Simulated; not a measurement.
C$_{3}$H$_{5}$O (charge +1): single-point calculation

- system: C$_{3}$H$_{5}$O, charge +1
- method: RKS wB97M-V/def2-TZVPP

The geometry is a minimum found at another level. The geometry comes from this level: PBE0-D4/def2-TZVP.

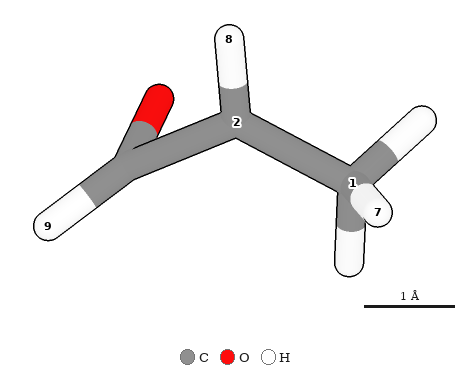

*The structure as given in the input (stick view, seen at a tilt; atoms are numbered from 1 in the order of the input).*

## Input file
```yaml
crystal:
  periodic: [false, false, false]
  atoms:
    - {symbol: C, position_ang: [-0.265296, 1.081787, -0.102488]}
    - {symbol: C, position_ang: [0.034094, -0.230097, 0.481571]}
    - {symbol: C, position_ang: [0.543237, -1.334223, -0.271099]}
    - {symbol: O, position_ang: [-0.658264, -1.560062, -0.297992]}
    - {symbol: H, position_ang: [-1.255934, 1.421887, 0.206481]}
    - {symbol: H, position_ang: [-0.162305, 1.110191, -1.186099]}
    - {symbol: H, position_ang: [0.463362, 1.776842, 0.340224]}
    - {symbol: H, position_ang: [-0.085981, -0.403158, 1.548849]}
    - {symbol: H, position_ang: [1.387097, -1.863167, -0.719447]}
basis:
  gaussian: {orbitals: def2-TZVPP}
total_charge: 1
hamiltonian: {xc: {name: wB97M-V}}
```

Command:
```bash
dft run in.yaml --threads 2 --pin off --events-out ev --progress --plain --max-ram 4352MiB
```

## The program's output
```
Functional definition: wB97M-V
  name "wB97M-V"
  cite "Mardirossian & Head-Gordon, J. Chem. Phys. 144, 214110 (2016) doi:10.1063/1.4952647"
  cite "Becke, J. Chem. Phys. 107, 8554 (1997) doi:10.1063/1.475007"
  cite "Vydrov & Van Voorhis, J. Chem. Phys. 133, 244103 (2010) doi:10.1063/1.3521275"
  # Of w^i u^j: cxij and so on, Table III.
  parameter omega = 0.3/bohr
  parameter cx = 0.15
  parameter cx01 = 1.007
  parameter cx10 = 0.259
  parameter css00 = 0.443
  parameter css04 = -1.437
  parameter css10 = -4.535
  parameter css20 = -3.390
  parameter css43 = 4.278
  parameter cos00 = 1.000
  parameter cos10 = 1.358
  parameter cos20 = 2.924
  parameter cos21 = -8.812
  parameter cos60 = -1.390
  parameter cos61 = 9.142
  parameter b = 6.0
  parameter c = 0.01
  gx(w, u) = 1 - cx + cx01*u + cx10*w
  gss(w, u) = css00 + css04*u^4 + css10*w + css20*w^2 + css43*w^4*u^3
  gos(w, u) = cos00 + cos10*w + (cos20 + cos21*u)*w^2 + (cos60 + cos61*u)*w^6
  exchange = spin_sum(e_x_unif_sr(omega)*gx(b97_w, b97_u_x)) + cx*exact_x_sr(omega) + exact_x_lr(omega)
  correlation = spin_sum(e_c_pw_mod_same_spin*gss(b97_w, b97_u_same))
      + integral(e_c_pw_mod_opposite_spin*gos(b97_w_opposite, b97_u_opposite)) + vv10(b, c)
986 factors; their error is unknown
249 factors; integrals over basis functions are off by at most 1.0e-5 eV
mean field evaluation 1: about -5221.8055 eV, gradient 6.3e1 eV
mean field evaluation 2: about -5219.9638 eV, gradient 7.4e1 eV
mean field evaluation 4: about -5229.2120 eV, gradient 2.5e0 eV
mean field evaluation 8: about -5229.2358 eV, gradient 5.3e-2 eV
mean field evaluation 16: about -5229.2171 eV, gradient 2.0e-4 eV
mean field -5229.21706724 eV, -192.1701827305 hartree, gradient 8.6e-5 eV, S^2 0.000000; 0 other end points of the search recorded, 0 dependent functions left out
reference -5229.21710754 eV, -192.1701842113 hartree; 15, 15 occupied and 179, 179 virtual orbitals, 986 factors
Total energy: -5229.21710754 eV, -192.1701842113 hartree
```

## Summary

| quantity | value |
| --- | --- |
| outcome | converged |
| total energy | −5229.2171 eV |
| SCF solution under orbital rotations | stable |
| hardware | 2 threads of Arm Neoverse V2, 23 GiB of memory available, shared host |
| wall time | 7 s (CPU time 13 s) |
| peak memory | 0.46 GiB |
